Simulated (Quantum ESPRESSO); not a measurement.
# CdS (Hawleyite): pressure against volume, fitted and tested on a withheld row

System: CdS (Hawleyite), 1 Cd and 1 S in the cell, space group F-43m. From the study “CdS (Hawleyite): phonons under pressure, with a fit”.

Method: DFT LDA, scalar-relativistic, plane waves, GBRV ultrasoft pseudopotentials (Quantum ESPRESSO 7.5). Settings shared by all rows: cutoff 50 Ry, 8×8×8 k-mesh, fixed occupations, SCF threshold 1.00e-12 Ry.

Each row is one run; the cell is scaled evenly and the fractional positions agree within 0.0002.

Computed values, one withheld (times on 4 MPI ranks of Arm Neoverse V1, shared host):

```csv
volume (Å³/atom),pressure (GPa),time
19.735,20.28,9.3 s
20.287,16.26,10 s
20.926,?,12 s
21.683,8.21,9.2 s
22.608,4.19,9.2 s
23.747,0.29,9 s
25.329,-3.64,8.6 s
```

Choose a law, fit it, and give the withheld pressure (volume = 20.926 Å³/atom).

**Law.** The bulk modulus is B = −dP/d ln V, and it changes with volume, so the pressure is fitted as a parabola in u = ln(V/21.683). In symbols, P = c0 + c1 u + c2 u², with pressure in GPa.

**Fit.** Least squares on 6 rows gives c0 = 8.3014, c1 = -107.522 and c2 = 199.847.

```csv
volume (Å³/atom),u,computed,fit,computed − fit
19.735,-0.094135,20.28,20.194,0.086
20.287,-0.066548,16.26,16.342,-0.082
21.683,0,8.21,8.301,-0.091
22.608,0.041775,4.19,4.158,0.032
23.747,0.090928,0.29,0.177,0.113
25.329,0.15542,-3.64,-3.582,-0.058
```

At V = 21.683, where u = 0, the slope gives B = −dP/d ln V = 108 GPa. The fit crosses zero pressure at u = 0.0934, V = 23.81 Å³/atom.

**Prediction.** At volume = 20.926 Å³/atom, u = -0.035536, so the law predicts 12.375 GPa. The computed value is 12.24 GPa, 0.135 below the prediction (1.1 % of it). The row lies between fitted rows, so this is an interpolation. The miss is 1.7 times the rms residual of the fit, 0.081.

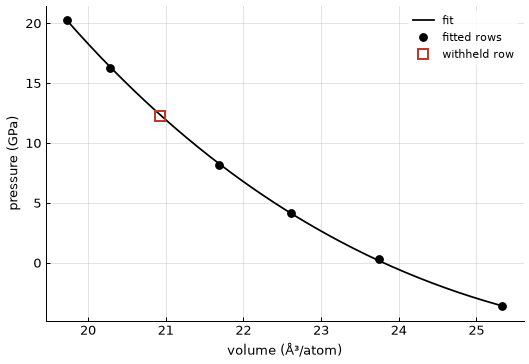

The rows, the fitted law and the withheld row.

[Host names and launcher messages were left out of these logs when they were recorded.]

[Logs are printed without paths, hosts, clocks, repeated set-up lines and the standing remarks that a program may print on its own settings, such as how far it seeks lower states.]

[Hosts, paths, dates, database ids (printed as entryN), source tags and the programs' standing remarks are cut or masked in the printed files.]
